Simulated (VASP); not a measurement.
# Tellurium: structure and properties in VASP, part 2 of 4

What structure and properties does r2SCAN give Tellurium, and how near are they to the measured ones? The start is a cell from a database of measured crystal structures.

VASP 6.6.1, plane waves and PAW; the level of theory is named at each step.

So far, gap on the k-mesh (eV): step 2 (full relaxation (r2SCAN)) 0.785; step 3 (second relaxation) 0.785. The relaxed cell has a = 4.605, c = 5.919 Å (conventional setting).

The database entry behind the starting cell differs from later determinations by our own check (inner coordinate of an old entry), so it need not match the best structure at ambient conditions.

## Step 4: Single point with fields (r2SCAN)

Level of this step: r2SCAN; plane waves and PAW (Te) (VASP).

The relaxed cell gets a fresh self-consistent run, on a basis set for its own volume, to fix the density and to check the remaining stress.

File INCAR:

```
SYSTEM = Te
PREC = Accurate
ENCUT = 400
EDIFF = 1E-06
NELM = 100
ISMEAR = 0
SIGMA = 0.05
LREAL = .FALSE.
ALGO = Normal
METAGGA = R2SCAN
LASPH = .TRUE.
NBANDS = 15
LORBIT = 11
LWAVE = .FALSE.
LCHARG = .TRUE.
ISIF = 2
LELF = .TRUE.
LVHAR = .TRUE.
```

File POSCAR:

```
Te
1.0
    4.6053105293      0.0000000000      0.0000000000
   -2.3026552646      3.9883159107      0.0000000000
    0.0000000000      0.0000000000      5.9185311832
Te
3
Direct
    0.2547234923      0.0000000000      0.3333333333
    0.0000000000      0.2547234923      0.6666666667
    0.7452765077      0.7452765077      0.0000000000
```

File KPOINTS:

```
Automatic mesh
0
Gamma
5 5 4
0 0 0
```

Potentials, in the order of the species: Te (PBE family, release 64).

Started as:

```console
$ mpirun -np 2 vasp_std
```

Output:

```text
[banner, memory and clock lines left out]
running    2 mpi-ranks, on    1 nodes
 distrk:  each k-point on    2 cores,    1 groups
 distr:  one band on    1 cores,    2 groups

 POSCAR found type information on POSCAR Te
 POSCAR found :  1 types and       3 ions
 [... a notice as in an earlier step ...]

 LDA part: xc-table for (None), standard interpolation
|                                                                             |
|           W    W    AA    RRRRR   N    N  II  N    N   GGGG   !!!           |
|           W    W   A  A   R    R  NN   N  II  NN   N  G    G  !!!           |
|           W    W  A    A  R    R  N N  N  II  N N  N  G       !!!           |
|           W WW W  AAAAAA  RRRRR   N  N N  II  N  N N  G  GGG   !            |
|           WW  WW  A    A  R   R   N   NN  II  N   NN  G    G                |
|           W    W  A    A  R    R  N    N  II  N    N   GGGG   !!!           |
|                                                                             |
|     The number of bands has been changed from the values supplied in        |
|     The orbitals not found in the WAVECAR file will be initialized with     |
|     random numbers, which is usually adequate. For correlated               |
|     calculations, however, you should redo the groundstate calculation.     |
|     I found NBANDS = 15. Now, NBANDS = 16.                                  |
|                                                                             |

 POSCAR, INCAR and KPOINTS ok, starting setup
 FFT: planning ... GRIDC
 FFT: planning ... GRID_SOFT
 FFT: planning ... GRID
 WAVECAR not read
 entering main loop
       N       E                     dE             d eps       ncg     rms          rms(c)
DAV:   1    -0.431602695467E+01   -0.43160E+01   -0.56181E+03   544   0.738E+02
DAV:   2    -0.753220057292E+02   -0.71006E+02   -0.67833E+02   704   0.128E+02
DAV:   3    -0.792598507939E+02   -0.39378E+01   -0.39246E+01   680   0.337E+01
DAV:   4    -0.793206730582E+02   -0.60822E-01   -0.60819E-01   792   0.494E+00
DAV:   5    -0.793215514928E+02   -0.87843E-03   -0.87843E-03   728   0.508E-01    0.954E+00
DAV:   6    -0.762195688596E+02    0.31020E+01   -0.49481E-01   600   0.483E+00    0.706E+00
DAV:   7    -0.762454552118E+02   -0.25886E-01   -0.10447E-01   728   0.211E+00    0.217E+00
DAV:   8    -0.762416510008E+02    0.38042E-02   -0.15902E-02   672   0.740E-01    0.157E-01
DAV:   9    -0.762417683473E+02   -0.11735E-03   -0.74828E-04   752   0.158E-01    0.981E-02
DAV:  10    -0.762419797760E+02   -0.21143E-03   -0.20614E-04   648   0.101E-01    0.442E-02
DAV:  11    -0.762420109255E+02   -0.31149E-04   -0.57629E-05   712   0.515E-02    0.154E-02
DAV:  12    -0.762420107866E+02    0.13883E-06   -0.48793E-06   696   0.133E-02
   1 F= -.76242011E+02 E0= -.76242011E+02  d E =-.635119E-16
```

Wall time 1.7 min (2 MPI ranks of AMD EPYC 7R43, shared host); peak memory 0.25 GiB; 3.3 min of CPU time.

OUTCAR, selected parts (step 4):

```text
 Found     17 irreducible k-points:

   k-points           NKPTS =     17   k-points in BZ     NKDIM =     17   number of bands    NBANDS=     16

   NELECT =      18.0000    total number of electrons

 E-fermi :   5.2335

 k-point     1 :       0.0000    0.0000    0.0000
  band No.  band energies     occupation
    ...
      5       2.0102      2.00000
      6       2.0102      2.00000
      7       3.3111      2.00000
      8       3.3111      2.00000
      9       4.3171      2.00000
     10       6.2007      0.00000
     11       6.2007      0.00000
     12       6.7510      0.00000
     13      10.4088      0.00000
     14      10.4088      0.00000
    ...

 k-point     2 :       0.2000   -0.0000    0.0000
  band No.  band energies     occupation
    ...
      5       1.3125      2.00000
      6       1.7520      2.00000
      7       3.5920      2.00000
      8       3.9015      2.00000
      9       4.1402      2.00000
     10       6.1626      0.00000
     11       6.2720      0.00000
     12       6.8522      0.00000
     13       9.7753      0.00000
     14      10.4639      0.00000
    ...

  Total        0.0102007      0.0102007     -0.0099117      0.0000000      0.0000000      0.0000000
  in kB        0.1503406      0.1503406     -0.1460824      0.0000000      0.0000000      0.0000000
  external PRESSURE =       0.0515329 kB  Pullay stress =       0.0000000 kB

 POSITION                                       TOTAL-FORCE (eV/Angst)
 -----------------------------------------------------------------------------------
      1.17308      0.00000      1.97284         0.004418     -0.000000      0.000000
     -0.58654      1.01592      3.94569        -0.002209      0.003826      0.000000
      1.71611      2.97240      0.00000        -0.002209     -0.003826      0.000000
 -----------------------------------------------------------------------------------
    total drift:                                0.000001      0.000001      0.000000

  FREE ENERGIE OF THE ION-ELECTRON SYSTEM (eV)
  ---------------------------------------------------
  free  energy   TOTEN  =       -76.2420107866 eV

  energy  without entropy=      -76.2420107866  energy(sigma->0) =      -76.24201079

[... 12 parts as in an earlier step ...]

[... 2 further parts left out ...]
```

This step gave:

| Item | Value |
| --- | --- |
| SCF cycles | 12 |
| bands | 16 |
| Fermi energy | 5.234 eV |
| pressure | 0.005153 GPa |

Valence electrons inside each PAW sphere by angular momentum. Sphere charges, by row:

```tsv
atom	s (e)	p (e)	d (e)	tot (e)
Te1	1.432	1.849	0.041	3.321
Te2	1.432	1.849	0.041	3.321
Te3	1.432	1.849	0.041	3.321
```

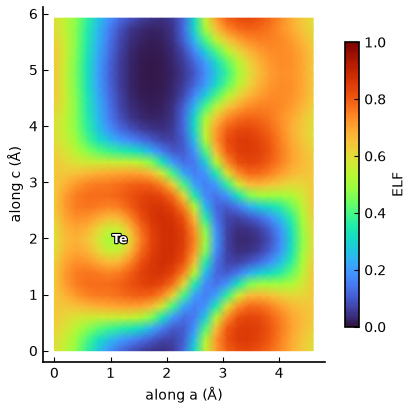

ELF in the ac plane at fractional y = 0.000, with atoms of Te within 0.2 Å of it. It is the smooth field of the valence electrons, not physical close to the nuclei.

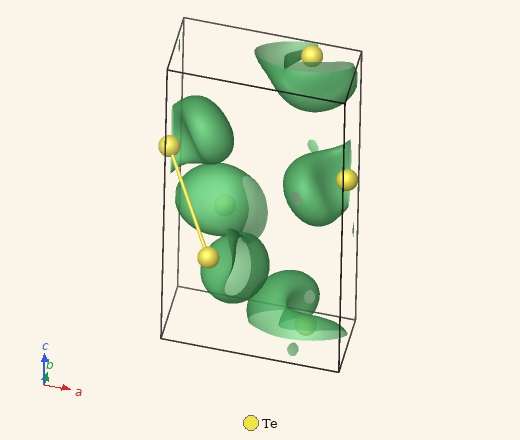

Surface of ELF = 0.85. Bonds to atoms that aren't drawn are left out.

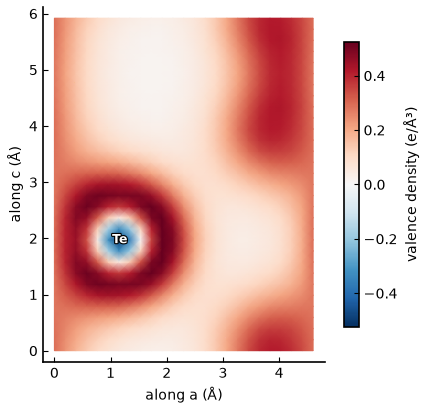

Valence density in the ac plane at fractional y = 0.000, with atoms of Te within 0.2 Å of it. It is the smooth field of the valence electrons, not physical close to the nuclei.

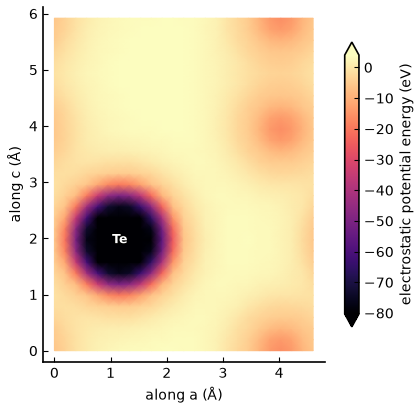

Electrostatic potential energy in the ac plane at fractional y = 0.000, with atoms of Te within 0.2 Å of it. With pseudopotentials it is smooth inside the atoms' cores, unlike the true potential.

In this run the pressure is 0.01 GPa, small enough to go on.

## Step 5: Band structure (r2SCAN)

The mesh alone shows little of the dispersion and can miss band extrema, so KPOINTS_OPT adds a path through the symmetry points after the self-consistent cycle.

File INCAR:

```
SYSTEM = Te
PREC = Accurate
ENCUT = 400
EDIFF = 1E-06
NELM = 100
ISMEAR = 0
SIGMA = 0.05
LREAL = .FALSE.
ALGO = Normal
METAGGA = R2SCAN
LASPH = .TRUE.
NBANDS = 22
LORBIT = 11
LWAVE = .FALSE.
LCHARG = .FALSE.
KPAR = 2
```

POSCAR is that of step 4.

KPOINTS is that of step 4.

File KPOINTS_OPT:

```
Line mode
16
Line-mode
Reciprocal
  0.00000000   0.00000000   0.00000000 GAMMA
  0.50000000   0.00000000   0.00000000 M

  0.50000000   0.00000000   0.00000000 M
  0.33333333   0.33333333   0.00000000 K

  0.33333333   0.33333333   0.00000000 K
  0.00000000   0.00000000   0.00000000 GAMMA

  0.00000000   0.00000000   0.00000000 GAMMA
  0.00000000   0.00000000   0.50000000 A

  0.00000000   0.00000000   0.50000000 A
  0.50000000   0.00000000   0.50000000 L

  0.50000000   0.00000000   0.50000000 L
  0.33333333   0.33333333   0.50000000 H

  0.33333333   0.33333333   0.50000000 H
  0.00000000   0.00000000   0.50000000 A

  0.50000000   0.00000000   0.50000000 L
  0.50000000   0.00000000   0.00000000 M

  0.33333333   0.33333333   0.00000000 K
  0.33333333   0.33333333   0.50000000 H
```

Started as:

```console
$ mpirun -np 2 vasp_std
```

Output:

```text
[... set-up lines as in an earlier step ...]
 entering main loop
       N       E                     dE             d eps       ncg     rms          rms(c)
DAV:   1    -0.910802022737E+01   -0.91080E+01   -0.53871E+03   748   0.539E+02
DAV:   2    -0.752017960095E+02   -0.66094E+02   -0.63012E+02   956   0.105E+02
DAV:   3    -0.792566983431E+02   -0.40549E+01   -0.40224E+01   916   0.264E+01
DAV:   4    -0.793202603941E+02   -0.63562E-01   -0.63554E-01   910   0.391E+00
DAV:   5    -0.793215376854E+02   -0.12773E-02   -0.12773E-02   952   0.512E-01    0.953E+00
DAV:   6    -0.762195071478E+02    0.31020E+01   -0.40117E-01   748   0.352E+00    0.695E+00
DAV:   7    -0.762450609121E+02   -0.25554E-01   -0.82343E-02   938   0.150E+00    0.184E+00
DAV:   8    -0.762417080253E+02    0.33529E-02   -0.11090E-02   808   0.504E-01    0.128E-01
DAV:   9    -0.762418188451E+02   -0.11082E-03   -0.62035E-04   944   0.113E-01    0.870E-02
DAV:  10    -0.762419892924E+02   -0.17045E-03   -0.17707E-04   820   0.685E-02    0.295E-02
DAV:  11    -0.762420114283E+02   -0.22136E-04   -0.31294E-05   914   0.290E-02    0.685E-03
DAV:  12    -0.762420107006E+02    0.72773E-06   -0.19215E-06   844   0.703E-03
   1 F= -.76242011E+02 E0= -.76242011E+02  d E =-.229567E-13
 Start KPOINTS_OPT (optional k-point list driver)
k-point batch [1-17\144]
       N       E                     dE             ncg
DAV:   1     0.103814498137E+04   -0.27565E+04      748
DAV:   2    -0.106688640336E+03   -0.11448E+04     1012
DAV:   3    -0.179616246175E+03   -0.72928E+02      874
DAV:   4    -0.180851166289E+03   -0.12349E+01      962
DAV:   5    -0.180878121213E+03   -0.26955E-01      950
DAV:   6    -0.180879253387E+03   -0.11322E-02     1020
DAV:   7    -0.180879256555E+03   -0.31680E-05      904
DAV:   8    -0.180879256599E+03   -0.44285E-07      624
[...]
k-point batch [137-144\144]
       N       E                     dE             ncg
DAV:   1     0.464399762838E+04   -0.33381E+04      352
DAV:   2     0.412091056626E+04   -0.52309E+03      474
DAV:   3     0.409037031758E+04   -0.30540E+02      448
DAV:   4     0.408983158419E+04   -0.53873E+00      470
DAV:   5     0.408982347001E+04   -0.81142E-02      448
DAV:   6     0.408982310249E+04   -0.36752E-03      478
DAV:   7     0.408982308963E+04   -0.12864E-04      408
DAV:   8     0.408982308892E+04   -0.70425E-06      334
```

Run time: 11 min. Hardware: 2 MPI ranks; peak memory 0.35 GiB; 21 min of CPU time.

Parts of OUTCAR (step 5):

```text
   k-points           NKPTS =     17   k-points in BZ     NKDIM =     17   number of bands    NBANDS=     22

   NELECT =      18.0000    total number of electrons

 E-fermi :   5.2056

 k-point     1 :       0.0000    0.0000    0.0000
  band No.  band energies     occupation
    ...
      5       2.0102      2.00000
      6       2.0102      2.00000
      7       3.3111      2.00000
      8       3.3111      2.00000
      9       4.3171      2.00000
     10       6.2007      0.00000
     11       6.2007      0.00000
     12       6.7511      0.00000
     13      10.4088      0.00000
     14      10.4088      0.00000
    ...

  Total        0.0097364      0.0097364     -0.0098775      0.0000000      0.0000000      0.0000000
  in kB        0.1434989      0.1434989     -0.1455778      0.0000000      0.0000000      0.0000000
  external PRESSURE =       0.0471400 kB  Pullay stress =       0.0000000 kB

 POSITION                                       TOTAL-FORCE (eV/Angst)
 -----------------------------------------------------------------------------------
      1.17308      0.00000      1.97284         0.004466      0.000000      0.000000
     -0.58654      1.01592      3.94569        -0.002233      0.003868     -0.000000
      1.71611      2.97240      0.00000        -0.002233     -0.003868     -0.000000
 -----------------------------------------------------------------------------------
    total drift:                                0.000001      0.000001      0.000000

  FREE ENERGIE OF THE ION-ELECTRON SYSTEM (eV)
  ---------------------------------------------------
  free  energy   TOTEN  =       -76.2420107006 eV

  energy  without entropy=      -76.2420107006  energy(sigma->0) =      -76.24201070

[... 9 parts as in an earlier step ...]

[... 7 further parts left out ...]
```

Spin-orbit coupling is off here; with elements this heavy it splits and shifts levels by tenths of an eV or more.

This step gave:

| Item | Value |
| --- | --- |
| bands | 22 |
| Fermi energy | 5.206 eV |
| pressure | 0.004714 GPa |
| least gap on mesh and path | 0.4783 eV |
| least direct gap on mesh and path | 0.5259 eV |
| valence top at k | 0.3667, 0.2667, 0.5 |
| conduction bottom at k | 0.3333, 0.3333, 0.5 |
| least direct gap at k | 0.3333, 0.3333, 0.5 |

Electronic bands along the path, in eV, zero at the valence-band top; v1 is the highest filled band, c1 the lowest empty one:

```tsv
point	v4	v3	v2	v1	c1	c2	c3	c4
Γ	-2.97	-1.67	-1.67	-0.66	1.22	1.22	1.77	5.43
M	-3.42	-3.17	-1.23	-0.91	1.26	1.42	3.72	3.85
K	-2.86	-2.86	-2.72	-2.31	2.91	2.91	3.31	5.17
Γ	-2.97	-1.67	-1.67	-0.66	1.22	1.22	1.77	5.43
A	-2.76	-1.37	-1.19	-1.19	0.76	0.88	0.88	4.72
L	-3.67	-2.19	-1.84	-0.12	1.13	2.13	2.64	5.10
H	-4.79	-1.07	-0.05	-0.05	0.48	1.82	1.82	6.15
A	-2.76	-1.37	-1.19	-1.19	0.76	0.88	0.88	4.72
jump to L	-3.67	-2.19	-1.84	-0.12	1.13	2.13	2.64	5.10
M	-3.42	-3.17	-1.23	-0.91	1.26	1.42	3.72	3.85
jump to K	-2.86	-2.86	-2.72	-2.31	2.91	2.91	3.31	5.17
H	-4.79	-1.07	-0.05	-0.05	0.48	1.82	1.82	6.15
```

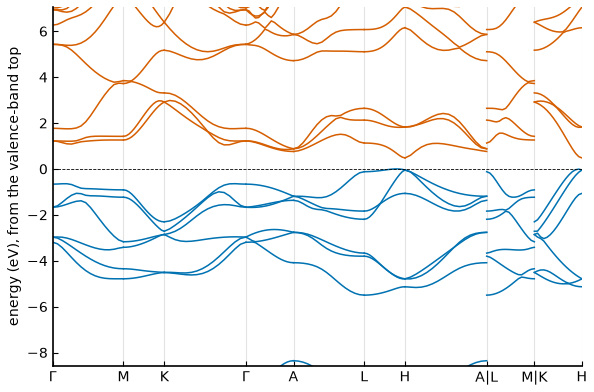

Electronic bands along the path; lines of filled and empty bands in two colours.

The path lowers the gap by 0.31 eV against the mesh alone, so a band edge lies off the mesh.

## Step 6: Density of states (r2SCAN)

Here the states are counted by energy and projected on the atoms. The mesh is finer than in the run before.

Edit INCAR of step 5 so:

```diff
@@ -5,3 +5,3 @@
 NELM = 100
-ISMEAR = 0
+ISMEAR = -5
 SIGMA = 0.05
@@ -16 +16,2 @@
 KPAR = 2
+NEDOS = 2001
```

POSCAR is that of step 5.

File KPOINTS:

```
Automatic mesh
0
Gamma
7 7 5
0 0 0
```

Started as:

```console
$ mpirun -np 2 vasp_std
```

Output:

```text
[... set-up lines as in an earlier step ...]
 entering main loop
       N       E                     dE             d eps       ncg     rms          rms(c)
DAV:   1    -0.945687629724E+01   -0.94569E+01   -0.54380E+03  1408   0.539E+02
DAV:   2    -0.753431512909E+02   -0.65886E+02   -0.62794E+02  1728   0.104E+02
DAV:   3    -0.792619263491E+02   -0.39188E+01   -0.38880E+01  1768   0.258E+01
DAV:   4    -0.793225776216E+02   -0.60651E-01   -0.60643E-01  1762   0.382E+00
DAV:   5    -0.793236956830E+02   -0.11181E-02   -0.11181E-02  1784   0.472E-01    0.953E+00
DAV:   6    -0.762212482619E+02    0.31024E+01   -0.40387E-01  1450   0.352E+00    0.696E+00
DAV:   7    -0.762467702453E+02   -0.25522E-01   -0.82347E-02  1768   0.150E+00    0.188E+00
DAV:   8    -0.762433921005E+02    0.33781E-02   -0.11293E-02  1582   0.507E-01    0.128E-01
DAV:   9    -0.762435037168E+02   -0.11162E-03   -0.62658E-04  1780   0.113E-01    0.866E-02
DAV:  10    -0.762436754003E+02   -0.17168E-03   -0.17783E-04  1576   0.685E-02    0.293E-02
DAV:  11    -0.762436980594E+02   -0.22659E-04   -0.32112E-05  1736   0.293E-02    0.703E-03
DAV:  12    -0.762436973205E+02    0.73893E-06   -0.19519E-06  1546   0.706E-03
   1 F= -.76243697E+02 E0= -.76243697E+02  d E =0.000000E+00
```

Elapsed: 3.9 min, on 2 MPI ranks; peak memory 0.32 GiB; 7.7 min of CPU time.

From OUTCAR (step 6):

```text
   k-points           NKPTS =     32   k-points in BZ     NKDIM =     32   number of bands    NBANDS=     22

   NELECT =      18.0000    total number of electrons

 E-fermi :   4.8292

 k-point     1 :       0.0000    0.0000    0.0000
  band No.  band energies     occupation
    ...
      5       2.0100      2.00000
      6       2.0100      2.00000
      7       3.3107      2.00000
      8       3.3107      2.00000
      9       4.3165      2.00000
     10       6.2002      0.00000
     11       6.2002      0.00000
     12       6.7509      0.00000
     13      10.4088      0.00000
     14      10.4088      0.00000
    ...

  Total        0.0045716      0.0045716     -0.0290031      0.0000000      0.0000000     -0.0000000
  in kB        0.0673778      0.0673778     -0.4274576      0.0000000      0.0000000     -0.0000000
  external PRESSURE =      -0.0975674 kB  Pullay stress =       0.0000000 kB

 POSITION                                       TOTAL-FORCE (eV/Angst)
 -----------------------------------------------------------------------------------
      1.17308      0.00000      1.97284         0.010934     -0.000000      0.000000
     -0.58654      1.01592      3.94569        -0.005467      0.009469      0.000000
      1.71611      2.97240      0.00000        -0.005467     -0.009469      0.000000
 -----------------------------------------------------------------------------------
    total drift:                                0.000001      0.000001      0.000000

  FREE ENERGIE OF THE ION-ELECTRON SYSTEM (eV)
  ---------------------------------------------------
  free  energy   TOTEN  =       -76.2436973205 eV

  energy  without entropy=      -76.2436973205  energy(sigma->0) =      -76.24369732

[... 7 parts as in an earlier step ...]

[... 9 further parts left out ...]
```

This step gave:

* irreducible k-points: 32
* free energy (TOTEN): -76.2437 eV
* Fermi energy: 4.829 eV
* pressure: -0.009757 GPa
* valence top at k: 0.2857, 0.2857, 0.4
* conduction bottom at k: 0, 0, 0.4
* least direct gap at k: 0.2857, 0.2857, 0.4
* gap on the k-mesh: 0.9555 eV
* least direct gap on the k-mesh: 1.070 eV

The density of states has structure finer than the step of the table below, so its rows give means over 2 eV, whole bins alone (the curve runs from -12.0 to 7.00 eV). Peaks (eV: height): total -4.3: 4.24, -1.3: 3.98, 1.4: 4.25, 2.1: 4.20; Te p -4.3: 1.87, -1.3: 1.83, 1.4: 1.99, 2.1: 2.10; Te s -11.8: 1.58, -11.2: 0.936, -9.8: 1.70; Te d 2.1: 0.137, 5.2: 0.413, 5.9: 0.369, 6.6: 0.427.

States under -12.0 eV and over 7.0 eV are left out. Table of density of states by energy, zero at the valence-band top; means over each step; values in states/eV/cell:

```tsv
energy (eV)	total	Te p	Te s	Te d
-10	1.13	0.0320	0.776	0.00246
-8	0.0809	0.00179	0.0612	3.5e-5
-6	0.0921	0.0377	9.0e-4	3.6e-4
-4	2.63	1.15	0.0580	0.0172
-2	2.25	1.01	0.0697	0.0248
0	1.00	0.491	0.0310	0.0120
2	2.69	1.34	0.0781	0.0766
4	0.714	0.212	0.00507	0.0608
6	1.81	0.135	0.0122	0.280
```

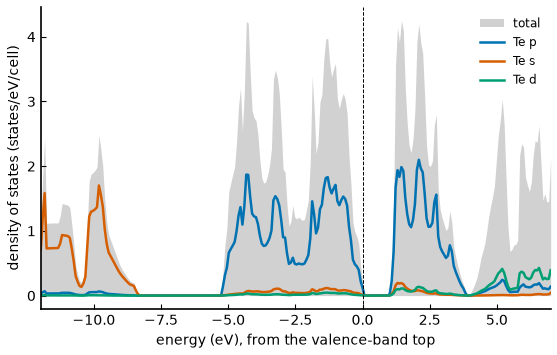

Density of states against energy.

The gap on this mesh is 0.96 eV, over the 0.48 eV of the band run, since this mesh misses a band edge. In the top eV of the valence band the largest shares in the PAW spheres are Te p 49 %; in the lowest eV of the conduction band, Te p 47 %. The rest lies in smaller channels or between the spheres.

(Part 2 of 4 ends here.)

[Lines on the potential files, build, host, timing and source positions are cut from VASP's logs without a mark.]

[Logs are printed without paths, hosts, clocks, repeated set-up lines and the standing remarks that a program may print on its own settings, such as how far it seeks lower states.]

[Hosts, paths, dates, database ids (printed as entryN), source tags and the programs' standing remarks are cut or masked in the printed files.]

[A measured line is paired with the nearest computed mode of its activity, which favours agreement.]

[In band tables of VASP the shares of atoms and orbitals are scaled to a sum of 1 inside the atoms' spheres.]
